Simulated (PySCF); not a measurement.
# CH2N2 (cyanamide): a chain of runs

Wanted: a geometry optimisation (SPW92/6-31+G**), then vibrational wavenumbers, then the energy (CCSD(T)/x2c-TZVPall), then quasiparticle levels (G0W0@SOGGA11-X/aug-cc-pVDZ) of CH2N2 (cyanamide). The job is set up through a Python script.

The calculation is run with PySCF 2.14.0.

**What was measured.**

From NIST CCCBDB, for the gas: dipole moment 4.32 D.

The results are compared with them further down.

## Step 1: The system as given

The species is CH2N2 (5 atoms), meant as a singlet with charge 0. As SMILES, `N#CN`. All atoms were displaced at random from a relaxed shape. The run starts from this shape.

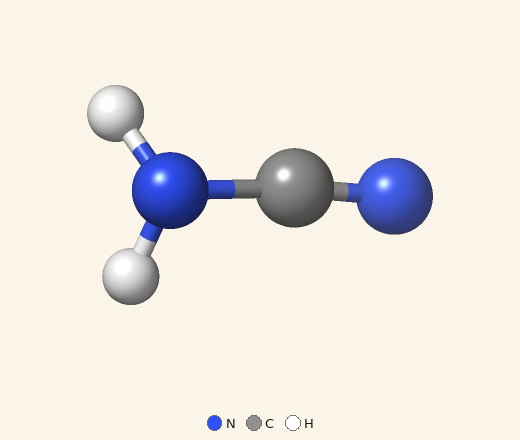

The structure, seen from a chosen angle (nitrogen blue, carbon grey, hydrogen white).

## Step 2: A geometry optimisation at SPW92/6-31+G(d,p) (Cartesian functions) (run 1)

run.py reads:

```python
from pyscf import gto, dft
from pyscf.geomopt.geometric_solver import kernel as optimise

mol = gto.M(
    atom='''
N      0.410208    -1.227816     1.401010
C      0.178511    -0.591044     0.504216
N      0.000777     0.286885    -0.581744
H     -0.971735     0.232694    -0.976525
H      0.264215     1.225711    -0.287455
''',
    cart=True,
    spin=0,
    charge=0,
    verbose=3,
    max_memory=1860,
    basis='6-31+g**',
)

calc0 = dft.RKS(mol, xc='spw92')
converged, mol_eq = optimise(calc0, maxsteps=100, convergence_set='GAU_TIGHT')
print('converged:', converged)
print(mol_eq.tostring())

calc0.reset(mol_eq)
mol = mol_eq
calc0.kernel()
e_tot = calc0.e_tot
print(f'total energy: {e_tot:.8f} hartree')
```

The run is started by

```bash
$ OMP_NUM_THREADS=1 python run.py
```

The program printed:

```text
convergence_set           GAU_TIGHT
maxiter                   100
----------------------------------------------------------
Custom engine selected.
Bonds will be generated from interatomic distances less than 1.20 times sum of covalent radii
15 internal coordinates being used (instead of 15 Cartesians)
Internal coordinate system (atoms numbered from 1):
Distance 1-2
Distance 2-3
Distance 3-4
Distance 3-5
Angle 2-3-4
Angle 2-3-5
Angle 4-3-5
LinearAngleX 1-2-3
LinearAngleY 1-2-3
Translation-X 1-5
Translation-Y 1-5
Translation-Z 1-5
Rotation-A 1-5
Rotation-B 1-5
Rotation-C 1-5
> ===== Optimization Info: ====
> Job type: Energy minimization
> Maximum number of optimization cycles: 100
> Initial / maximum trust radius (Angstrom): 0.100 / 0.300
> Convergence Criteria:
> Will converge when all 5 criteria are reached:
>  |Delta-E| < 1.00e-06
>  RMS-Grad  < 1.00e-05
>  Max-Grad  < 1.50e-05
>  RMS-Disp  < 4.00e-05
>  Max-Disp  < 6.00e-05
> === End Optimization Info ===

[... 21 lines left out ...]
Step    0 : Gradient = 9.809e-02/1.716e-01 (rms/max) Energy = -147.5343334870
[... 52 lines left out ...]
converged SCF energy = -147.545470675635
[... 62 lines left out ...]
converged SCF energy = -147.545513042061
[... 63 lines left out ...]
converged SCF energy = -147.545513129201
[... 62 lines left out ...]
converged SCF energy = -147.545513237998
[... 62 lines left out ...]
converged SCF energy = -147.545513347389
[... 62 lines left out ...]
converged SCF energy = -147.545514202796
[... 62 lines left out ...]
converged SCF energy = -147.545515209797
[... 62 lines left out ...]
converged SCF energy = -147.54551546178
[... 62 lines left out ...]
converged SCF energy = -147.545515616565
[... 62 lines left out ...]
converged SCF energy = -147.54551626617
[... 53 lines left out ...]
Converged! =D
[... 1 line left out ...]
converged: True
N           0.23855956       -1.41062919        1.33799522
C           0.08886500       -0.58753490        0.51325666
N          -0.04662665        0.32102010       -0.44765842
H          -0.89237278        0.29063908       -1.01839428
H           0.34810537        1.24864369       -0.28750419
converged SCF energy = -147.545516269214
total energy: -147.54551627 hartree
```

Wall time 3.3 min (1 thread of Intel Xeon at 2.50GHz (Skylake/Cascade Lake), shared host); peak memory 0.32 GiB.

The path in brief:

| step | energy from the first frame kept (eV) | largest force (eV/Å) |
| --- | --- | --- |
| 0 | 0.0000 | 8.8242 |
| 2 | -0.2972 | 0.2050 |
| 4 | -0.3040 | 0.0946 |
| 6 | -0.3042 | 0.0157 |
| 8 | -0.3042 | 0.0077 |
| 10 | -0.3042 | 0.0094 |
| 12 | -0.3042 | 0.0023 |
| 14 | -0.3042 | 0.0018 |
| 16 | -0.3042 | 0.0044 |
| 18 | -0.3042 | 0.0136 |
| 20 | -0.3043 | 0.0042 |
| 22 | -0.3043 | 0.0030 |
| 24 | -0.3043 | 0.0018 |
| 26 | -0.3043 | 0.0046 |
| 28 | -0.3043 | 0.0077 |
| 30 | -0.3043 | 0.0020 |
| 32 | -0.3043 | 0.0007 |

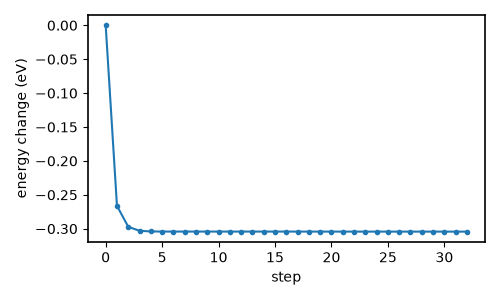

Energy along the run.

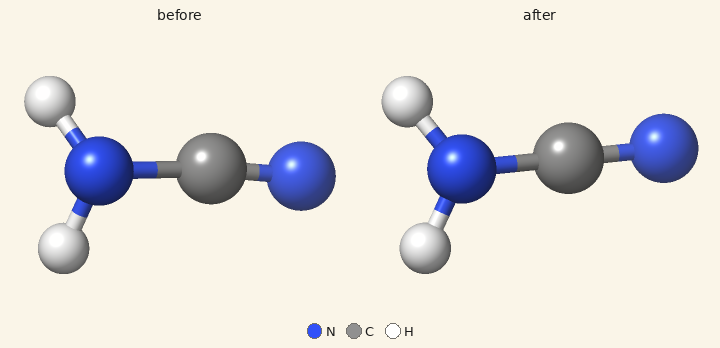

Before and after, at one scale.

After the run. Bond lengths: N1–C2 1.175 Å, C2–N3 1.329 Å, N3–H4 1.021 Å, N3–H5 1.021 Å. Angles: N1–C2–N3 177.9°, C2–N3–H4 117.9°, C2–N3–H5 117.9°, H4–N3–H5 115.8°.

## Step 3: The harmonic vibrations at SPW92/6-31+G(d,p) (Cartesian functions) (run 2)

job.py reads:

```python
# N#CN
import numpy
from pyscf import gto, dft, symm
from pyscf.hessian import thermo

system = gto.Mole()
system.atom = '''
N    0.162274  -0.916646   0.926030
C    0.012579  -0.093552   0.101292
N   -0.122913   0.815003  -0.859623
H   -0.968666   0.784617  -1.430363
H    0.271812   1.742622  -0.699473
'''
system.max_memory = 1860
system.cart = True
system.basis = '6-31+g**'
system.verbose = 3
system.spin = 0
system.build()

ks = dft.RKS(system)
ks.xc = 'spw92'
ks.kernel()

e_final = ks.e_tot
print('E(%s) = %.9f' % ('SPW92', e_final))
hess = ks.Hessian().kernel()
modes = thermo.harmonic_analysis(system, hess)
print('frequencies (1/cm)', numpy.round(modes['freq_wavenumber'], 1))
symm.geom.TOLERANCE = 1e-3  # for the symmetry number
th = thermo.thermo(ks, modes['freq_au'], 500, 101325)
thermo.dump_thermo(system, th)
```

The run is started by

```bash
$ OMP_NUM_THREADS=1 python job.py
```

The program printed:

```text
converged SCF energy = -147.545516269044
E(SPW92) = -147.545516269
frequencies (1/cm) [ 358.2  396.2  504.7 1105.4 1123.1 1548.1 2319.9 3495.3 3603.5]
temperature 500.0000 [K]
pressure 101325.00 [Pa]
Rotational constants [GHz] 313.76781 10.10844 9.83232
Symmetry number 1
Zero-point energy (ZPE) 0.03293 [Eh]   86456.129 [J/mol]
                           tot       elec      trans        rot        vib
Entropy [J/mol/K]       281.261      0.000    166.120     89.592     25.549
Cv [J/mol/K]             57.042      0.000     12.472     12.472     32.099
Cp [J/mol/K]             65.356      0.000     20.786     12.472     32.099
Internal energy [J/mol]                      6235.845   6235.845  94287.379
Internal energy [Eh]   -147.50485  -147.54552
Enthalpy [J/mol]                            10393.075   6235.845  94287.379
Enthalpy [Eh]          -147.50327
Gibbs free energy [J/mol]                  -72666.786 -38560.367  81513.049
Gibbs free energy [Eh] -147.55683
```

It took 54 s on 1 thread of Intel Xeon at 2.50GHz (Skylake/Cascade Lake), shared host; peak memory 0.52 GiB.

## Step 4: A single-point energy at CCSD(T)/x2c-TZVPall (sfX2C) (run 3)

input.py reads:

```python
from pyscf import gto, cc

mol = gto.M(
    atom=[
    ('N', (0.238560, -1.410629, 1.337995)),
    ('C', (0.088865, -0.587535, 0.513257)),
    ('N', (-0.046627, 0.321020, -0.447658)),
    ('H', (-0.892373, 0.290639, -1.018394)),
    ('H', (0.348105, 1.248644, -0.287504)),
],
    max_memory=1860,
    spin=0,
    basis='x2c-tzvpall',
    verbose=4,
)

mf = mol.RHF()
mf = mf.sfx2c1e()
mf.kernel()

mycc = cc.CCSD(mf)
mycc.kernel()
e_t = mycc.ccsd_t()
energy = mycc.e_tot + e_t
print('E(%s) = %.9f' % ('CCSD(T)', energy))
```

The run is started by

```bash
$ OMP_NUM_THREADS=1 python input.py
```

The program printed:

```text
PySCF version 2.14.0

[INPUT] num. atoms = 5
[INPUT] num. electrons = 22
[INPUT] charge = 0
[INPUT] spin (= nelec alpha-beta = 2S) = 0
[INPUT] symmetry False subgroup None
[INPUT] Mole.unit = angstrom
[INPUT] Symbol           X                Y                Z      unit          X                Y                Z       unit  Magmom
[INPUT]  1 N      0.238560000000  -1.410629000000   1.337995000000 AA    0.450813064276  -2.665702473369   2.528444106037 Bohr   0.0
[INPUT]  2 C      0.088865000000  -0.587535000000   0.513257000000 AA    0.167930512059  -1.110280238596   0.969915161516 Bohr   0.0
[INPUT]  3 N     -0.046627000000   0.321020000000  -0.447658000000 AA   -0.088112260010   0.606639880508  -0.845951017471 Bohr   0.0
[INPUT]  4 H     -0.892373000000   0.290639000000  -1.018394000000 AA   -1.686340570956   0.549228111117  -1.924485746900 Bohr   0.0
[INPUT]  5 H      0.348105000000   1.248644000000  -0.287504000000 AA    0.657823112592   2.359595187081  -0.543303819717 Bohr   0.0

[... 54 lines left out ...]
converged SCF energy = -148.039719988811
[... 11 lines left out ...]
Init t2, MP2 energy = -148.642555446456  E_corr(MP2) -0.602835457645234
[... 13 lines left out ...]
CCSD converged
[... 2 lines left out ...]
E(CCSD(T)) = -148.678140662
```

Wall time 92 s (1 thread of Intel Xeon at 2.50GHz (Skylake/Cascade Lake), shared host); peak memory 0.85 GiB.

## Step 5: Quasiparticle energies at G0W0@SOGGA11-X/aug-cc-pVDZ (sfX2C, density fitting with def2-universal-jkfit) (run 4)

job.py reads:

```python
from pyscf import gto, dft, gw

system = gto.M(
    atom='''
N      0.238560    -1.410629     1.337995
C      0.088865    -0.587535     0.513257
N     -0.046627     0.321020    -0.447658
H     -0.892373     0.290639    -1.018394
H      0.348105     1.248644    -0.287504
''',
    charge=0,
    basis='aug-cc-pvdz',
    verbose=4,
    max_memory=1860,
)

mf = dft.RKS(system, xc='hyb_gga_x_sogga11_x,gga_c_sogga11_x')
mf = mf.x2c()
mf = mf.density_fit(auxbasis='def2-universal-jkfit')
mf.kernel()

e_final = mf.e_tot
print('Final energy', e_final)

nocc = system.nelec[0]
orbs = list(range(max(0, nocc - 4), min(system.nao, nocc + 4)))
mygw = gw.GW(mf, freq_int='ac')
mygw.orbs = orbs
mygw.kernel()
print('orbital   mean field (eV)   quasiparticle (eV)')
for p in orbs:
    print('%4d %12.4f %12.4f' % (p + 1, mf.mo_energy[p] * 27.211386, mygw.mo_energy[p] * 27.211386))
```

The run is started by

```bash
$ OMP_NUM_THREADS=1 python job.py
```

The program printed:

```text
PySCF version 2.14.0

[INPUT] num. atoms = 5
[INPUT] num. electrons = 22
[INPUT] charge = 0
[INPUT] spin (= nelec alpha-beta = 2S) = 0
[INPUT] symmetry False subgroup None
[INPUT] Mole.unit = angstrom
[INPUT] Symbol           X                Y                Z      unit          X                Y                Z       unit  Magmom
[INPUT]  1 N      0.238560000000  -1.410629000000   1.337995000000 AA    0.450813064276  -2.665702473369   2.528444106037 Bohr   0.0
[INPUT]  2 C      0.088865000000  -0.587535000000   0.513257000000 AA    0.167930512059  -1.110280238596   0.969915161516 Bohr   0.0
[INPUT]  3 N     -0.046627000000   0.321020000000  -0.447658000000 AA   -0.088112260010   0.606639880508  -0.845951017471 Bohr   0.0
[INPUT]  4 H     -0.892373000000   0.290639000000  -1.018394000000 AA   -1.686340570956   0.549228111117  -1.924485746900 Bohr   0.0
[INPUT]  5 H      0.348105000000   1.248644000000  -0.287504000000 AA    0.657823112592   2.359595187081  -0.543303819717 Bohr   0.0

[... 64 lines left out ...]
converged SCF energy = -148.825931166455
Final energy -148.82593116645484

******** <class 'pyscf.gw.gw_ac.GWAC'> ********
method = GWAC
GW nocc = 11, nvir = 76
frozen orbitals = None
off-diagonal self-energy = False
GW density matrix = False
density-fitting for exchange = False
outcore for self-energy= False
broadening parameter = 5.000e-03
number of grids = 100
analytic continuation method = pade
imaginary frequency cutoff = 5.0
Pade points = 18
Pade step ratio = 0.667
use perturbative linearized QP eqn = False
QPE max iter = 100
QPE tolerance = 1.0e-06

Starting get_sigma_diag main loop with 100 frequency points.
   0    1    2    3    4    5    6    7    8    9   10   11
  12   13   14   15   16   17   18   19   20   21   22   23
  24   25   26   27   28   29   30   31   32   33   34   35
  36   37   38   39   40   41   42   43   44   45   46   47
  48   49   50   51   52   53   54   55   56   57   58   59
  60   61   62   63   64   65   66   67   68   69   70   71
  72   73   74   75   76   77   78   79   80   81   82   83
  84   85   86   87   88   89   90   91   92   93   94   95
  96   97   98   99
Finished get_sigma_diag main loop.

WARN: GW QP energies may not be sorted from min to max

orbital   mean field (eV)   quasiparticle (eV)
   8     -12.6288     -14.0144
   9     -11.5887     -12.8073
  10     -10.3029     -12.0964
[... 4 lines of this table left out ...]
  15       1.3983       3.3679
```

Run time: 12 s. Hardware: 1 thread of Intel Xeon at 2.50GHz (Skylake/Cascade Lake), shared host; peak memory 0.36 GiB.

## Step 6: What came out

```
                                                                       quantity             value
                                 run 1, SPW92/6-31+G**: total energy at the end     -147.54552 Eh
                                           run 1, SPW92/6-31+G**: dipole moment            4.92 D
                                             run 1, SPW92/6-31+G**: HOMO energy          -6.64 eV
                                             run 1, SPW92/6-31+G**: LUMO energy          -1.16 eV
                                           run 1, SPW92/6-31+G**: HOMO–LUMO gap           5.48 eV
                              run 2, SPW92/6-31+G**: lowest harmonic wavenumber          358 cm⁻¹
                             run 2, SPW92/6-31+G**: highest harmonic wavenumber         3603 cm⁻¹
                                       run 2, SPW92/6-31+G**: zero-point energy       86.5 kJ/mol
  run 2, SPW92/6-31+G**: ideal-gas entropy at 500 K (symmetry number 1 as used)  67.2 cal/(mol K)
                                       run 3, CCSD(T)/x2c-TZVPall: total energy     -148.67814 Eh
               run 3, CCSD(T)/x2c-TZVPall: dipole moment (Hartree–Fock density)            5.01 D
                run 3, CCSD(T)/x2c-TZVPall: HOMO energy (Hartree–Fock orbitals)         -11.10 eV
                run 3, CCSD(T)/x2c-TZVPall: LUMO energy (Hartree–Fock orbitals)           2.67 eV
              run 3, CCSD(T)/x2c-TZVPall: HOMO–LUMO gap (Hartree–Fock orbitals)          13.76 eV
                                 run 3, CCSD(T)/x2c-TZVPall: correlation energy        -638.4 mEh
                                     run 3, CCSD(T)/x2c-TZVPall: (T) correction        -27.01 mEh
                                      run 3, CCSD(T)/x2c-TZVPall: T1 diagnostic             0.012
           run 4, G0W0@SOGGA11-X/aug-cc-pVDZ: ground-state or mean-field energy     -148.82593 Eh
 run 4, G0W0@SOGGA11-X/aug-cc-pVDZ: dipole moment (SOGGA11-X Kohn–Sham density)            4.84 D
  run 4, G0W0@SOGGA11-X/aug-cc-pVDZ: HOMO energy (SOGGA11-X Kohn–Sham orbitals)          -8.75 eV
  run 4, G0W0@SOGGA11-X/aug-cc-pVDZ: LUMO energy (SOGGA11-X Kohn–Sham orbitals)          -0.78 eV
run 4, G0W0@SOGGA11-X/aug-cc-pVDZ: HOMO–LUMO gap (SOGGA11-X Kohn–Sham orbitals)           7.98 eV
                          run 4, G0W0@SOGGA11-X/aug-cc-pVDZ: quasiparticle HOMO         -10.32 eV
                          run 4, G0W0@SOGGA11-X/aug-cc-pVDZ: quasiparticle LUMO           0.36 eV
```

What this shows: The optimisation (run 1, SPW92/6-31+G**) took 32 steps and changed the energy by -0.304 eV. All 9 modes (run 2, SPW92/6-31+G**) are real, so the shape is a minimum at this level. Mulliken charges (run 3, CCSD(T)/x2c-TZVPall) of the mean-field density run from -0.59 on N3 to +0.30 on H4. The triples (run 3, CCSD(T)/x2c-TZVPall) make up 4.2 % of the correlation energy. At G0W0@SOGGA11-X/aug-cc-pVDZ: The measured dipole moment is 4.32 D (NIST CCCBDB); the computed value is 0.52 D (12 %) too high.
